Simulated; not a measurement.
# Li_Mg-Sb_O in MgO (Fm-3m), charge −2, part 2 of 2

How does the lattice of MgO (Fm-3m) respond to Li_Mg-Sb_O at charge −2, and which states lie at the filling edge? The model is a cell of 54 host atoms with 1 Mg and 1 O taken out and 1 Li and 1 Sb put in.

Plane-wave PAW DFT, r2SCAN; relaxation and single points of a defect supercell at fixed charge in a uniform background.

So far: Set-up; Relaxation, r2SCAN.

### Step 3. Levels and charges at this geometry

Level of this step: plane-wave PAW DFT, r2SCAN; single point of a charged defect supercell on the structure relaxed with r2SCAN; PAW set soft_1.

Defect states can disperse in a cell of this size, so the energy is taken again at a 2×2×2 shifted mesh, on the relaxed structure. This run also reports how far each state near the gap is spread.

The sampling is now a 2×2×2 shifted mesh.

Input file qm2.point/input.yaml:

```yaml
crystal:
  checkpoint: "../qm2.relax.run"
  host: checkpoint
total_charge: -2
basis:
  ecutwfc: 500
  xc_grid: 2
hamiltonian:
  xc: r2scan
  pseudopotentials: { kind: paw, paw: { folder: soft_1 } }
kpoints:
  mp_grid: { grid: [2, 2, 2], shift: [0.5, 0.5, 0.5] }
scf:
  occupations: { method: fermi_dirac, width: 0.01 }
  max_iter: 100
output:
  forces: true
  eigenvalues: true
  charged_corrections:
    epsilon: 3.24
    static_epsilon: 10.37
    defect_position: [0.583333, 0.583333, 0.416667]
  eigenstates: { localisation: true }
  populations: true
checkpoint:
  read: "../qm2.relax.run"
  write: "../qm2.point.run"
  compress: false
  write_wavefunctions: false
  write_every: 100000
```

Launch:

```sh
$ dft run input.yaml --threads 4 --pin off --max-ram 7536MiB --backend cpu --events-out ev --progress --plain --runs-dir out
```

Numbers of over 12 decimals in the logs are rounded to 6 here.

What it wrote:

```text
[...]
crystal.checkpoint: the structure is that of <dir>, a `relax` run, at its step 9: its result, under r2scan at a charge of -2 e; 54 atoms read, 0 with a starting moment; crystal.structure_sha256 for this input is
[...]
Crystal: 54 atoms, lattice volume = 502.776 Å³
Basis set: ecut = 500 eV, 12675 PW (Γ), exchange–correlation on 144×144×144 points (8 copies of the dense FFT grid, shifted against one another)
Bands: 272, of which v1, the nominal top of the filled ones, is band 218 counted from 1 (217 counted from 0)
Symmetry: 1 space group operations
[...]
k-points: 4 of 8 (time reversal used)
[...]
SCF iter   7: F=-71627.872173 eV  HF=-71627.872173 eV  |F-HF|=1.38e-9  |Δ(HF+E_count)|=   1.30e-9  Δρ=1.37e-6  dr2=5.97e-9  dr2_τ=6.88e-10  ethr=2.29e-11  ⟨swp⟩=7.5  Hψ=4072  notcnv=0
SCF 1 converged in 7 iterations: F = -71627.872173 eV  dr2 = 5.97e-9
[...]
SCF converged after 7 iterations
Free energy (F): -71627.872173 eV
[...]
Internal energy: -71627.872173 eV  (E = F + TS)
E sigma→0 (E₀):  -71627.872173 eV
Fermi energy:    12.971097 eV
[...]
--- Forces (eV/Å), atoms counted from 1 ---
  atom   1  Mg     0.00070744     0.00160063     0.00593655
  atom   2  O      0.00631492     0.00570638     0.00024146
  [... 25 atoms left out ...]
  atom  28  Sb    -0.07408219    -0.07622944    -0.06473825
  [... 3 atoms left out ...]
  atom  32  O      0.02267111     0.07816945    -0.01683387
  atom  33  Mg    -0.00652004     0.00929633    -0.01111589
  atom  34  O     -0.04512351    -0.01427902    -0.01560093
  atom  35  Mg     0.00725859     0.00951811    -0.00593655
  [... 8 atoms left out ...]
  atom  44  O      0.07763881     0.02103537    -0.01786953
  atom  45  Mg     0.00971729    -0.00699221    -0.01131316
  atom  46  O     -0.01242040    -0.04403473    -0.01746380
  atom  47  Mg     0.00932674     0.00666400    -0.00596350
  [... 3 atoms left out ...]
  atom  51  Li     0.01309569     0.01326896     0.03500103
  [... 3 atoms left out ...]
  max |Σ_I F_I| component: 1.07e-2 eV/Å
--- Charged-cell corrections in eV (Makov–Payne, q = -2.000 e, ε = 3.240 of the electrons, 10.370 with the ions) ---
[...]
E_corr1          = +3.228629  (monopole, q²α_M/2εL)
  F Makov-Payne    = n/a  (the rows are of the electrons' constant alone; dft place-levels tells what screens the charge)
[...]
--- Band table (eV) ---
[...]
[... further k-points left out ...]
--- Löwdin populations: 54 sites ---
  site symbol       q [e]
     0     Mg      8.4280
     1      O      7.4312
  [... 25 atoms left out ...]
    27     Sb     17.0029
  [... 3 atoms left out ...]
    31      O      7.4373
    32     Mg      8.4613
    33      O      7.4456
    34     Mg      8.4613
  [... 8 atoms left out ...]
    43      O      7.4373
    44     Mg      8.4613
    45      O      7.4456
    46     Mg      8.4613
  [... 3 atoms left out ...]
    50     Li      2.3292
  [... 3 atoms left out ...]
  spilling = 0.008675 (of n_electrons = 436.000000)
```

It took 50 s on 4 threads of Intel Xeon Platinum 8259CL at 2.50GHz (Skylake/Cascade Lake), shared host; peak memory 3.5 GiB.

Under r2SCAN at a 2×2×2 shifted mesh the largest force component on this structure is 0.08 eV/Å.

From eigenstates.tsv, first k-point; energies on the run's zero. The participation number counts the atoms that a state is spread over, of 54; bands count from 0.

```csv
spin,band,energy (eV),occupation,participation,largest share on,share
both,212,7.846,2.00,15.7,O32,0.11
both,213,7.931,2.00,18.9,O34,0.11
both,214,8.108,2.00,6.0,O34,0.26
both,215,11.309,2.00,5.6,Sb28,0.39
both,216,11.481,2.00,5.5,Sb28,0.39
both,217,11.598,2.00,5.4,Sb28,0.38
both,218,14.344,0.00,51.5,O6,0.03
both,219,16.166,0.00,51.5,O54,0.03
both,220,16.572,0.00,48.9,Li51,0.04
both,221,16.708,0.00,47.1,O12,0.03
both,222,16.776,0.00,49.4,O6,0.03
```

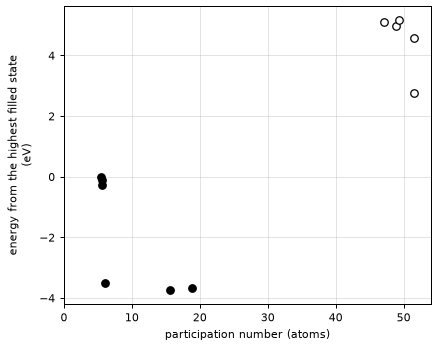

States next to the filling edge at the first k-point: energy against spread. Filled marks are occupied, open marks empty.

Under r2SCAN at the first k-point of a 2×2×2 shifted mesh, the highest filled state is spread over 5 of 54 atoms, and the lowest empty one, 2.75 eV above it, is spread over 51 of 54 atoms.

Valence electrons by atom (Löwdin), nearest atoms first, with the excess over far atoms of the same element, which can also hold differences between inequivalent host sites (the log counts sites from 0):

```csv
atom,distance from the centre (Å),electrons,excess
Sb28,0.68,17.003,-
Li51,1.56,2.329,-
O32,2.55,7.437,0.002
O44,2.55,7.437,0.002
Mg33,2.57,8.461,0.023
Mg45,2.57,8.461,0.023
O34,2.61,7.446,0.010
O46,2.61,7.446,0.010
```

From the caveats of place-levels on the r2SCAN run of this state at a 2×2×2 shifted mesh, each cut to its opening words:

- charge −2: it parts from the run that its charge is read beside by 2 carriers, of which the mean alone is read, by its potential at epsilon 3.24, taken for that of held [...]
- charge −2: its alignment with the host at atomic sites is doubtful: the cell is too small to show whether the defect's potential has decayed: take a larger one
- charge −2: the far atoms show a dipole or second moment of the defect's charge, for which the correction takes or leaves out 1.826 eV: further moments aren't read, and [...]

### Step 4. Summary of results

* charge: −2
* total moment: none, the run has no spin polarisation
* energy gained in the first finished relaxation of this state as set up: 7.73 eV, from the randomly displaced start
* largest displacement from the ideal sites: 0.65 Å
* atoms nearest to the centre: Sb 0.68, Li 1.56, O 2.55, O 2.55, Mg 2.57, Mg 2.57, O 2.61, O 2.61, Mg 2.61, Mg 2.61 Å
* correction by place-levels, image charge and alignment (r2SCAN): 0.28 eV
* highest filled state at the first k-point: spread over 5 of 54 atoms
* lowest empty state at the first k-point: 2.75 eV above it, spread over 51 of 54 atoms

What this shows: At charge −2 the cell relaxes by 7.73 eV from its start (a figure that depends in part on that start) in its first finished relaxation; after the last one (r2SCAN) atoms stand up to 0.65 Å from the ideal sites; at the first k-point the highest filled state is spread over 5 of 54 atoms and the lowest empty one lies 2.75 eV above it. place-levels (r2SCAN) holds charge −2 at 0 μB, and puts (−1/−2) at 4.36 eV above the valence top, with a gap of 5.68 eV. The energy fell by 7.726 eV from the randomly displaced start; against the sites as typed, Li51 ends farthest off, by 0.65 Å, once the mean shift is taken out. Against a neutral run at the same places, place-levels reads the difference in charge as narrow (1.01 Å where it is widest against the cell, wide from 1.26 Å); the carrier so read can be that of either run. What this leaves open: the images are only 8.9 Å apart; r2SCAN makes the gap too small and tends to spread out bound carriers; spin–orbit coupling, which can matter with heavy atoms, is left out.

[Logs are printed without paths, hosts, clocks, repeated set-up lines and the standing remarks that a program may print on its own settings, such as how far it seeks lower states.]

[Hosts, paths, dates, database ids (printed as entryN), source tags and the programs' standing remarks are cut or masked in the printed files.]

[A defect's name tells the site on which it was built; relaxed atoms can leave that site.]

[For some hosts the program warned that the k-mesh of the response run may be too coarse for force constants and the static dielectric constant; such warnings are not shown here.]
